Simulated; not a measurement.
# Neighbours in GdTe, shell by shell

GdTe (space group P6̄m2, No. 187); a = 4.082 Å and c = 4.051 Å. This is the relaxed structure, by PBEsol.

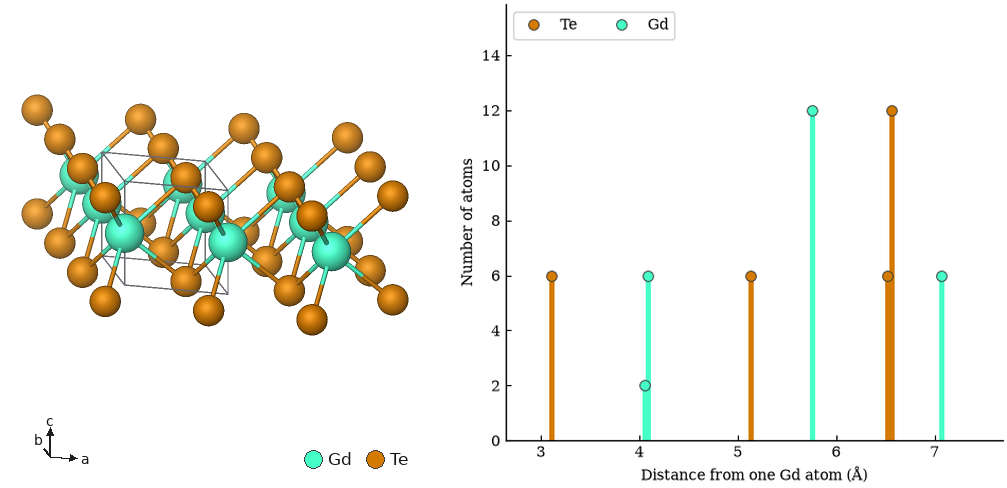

Counting outward from one Gd, the atoms come in shells: 6 Te at 3.11 Å, 2 Gd at 4.05 Å, 6 Gd at 4.08 Å and 6 Te at 5.13 Å. A pair distribution function has its peaks at these distances, each broadened by the atoms' motion. The nearest other Gd atoms lie 4.05 Å away, 1.30 times as far as the first shell.

| distance (Å) | element | atoms |
| --- | --- | --- |
| 3.108 | Te | 6 |
| 4.051 | Gd | 2 |
| 4.082 | Gd | 6 |
| 5.131 | Te | 6 |
| 5.751 | Gd | 12 |
| 6.518 | Te | 6 |
| 6.557 | Te | 12 |
| 7.071 | Gd | 6 |

The run says nothing on whether this crystal structure is the stable one.

Measured cost: 2.2 min on 1 thread of Arm Neoverse V2, shared host (cell relaxation, PBEsol, spin-polarised, GdTe, 2 atoms, k-mesh 11×11×10, cutoff 420 eV).
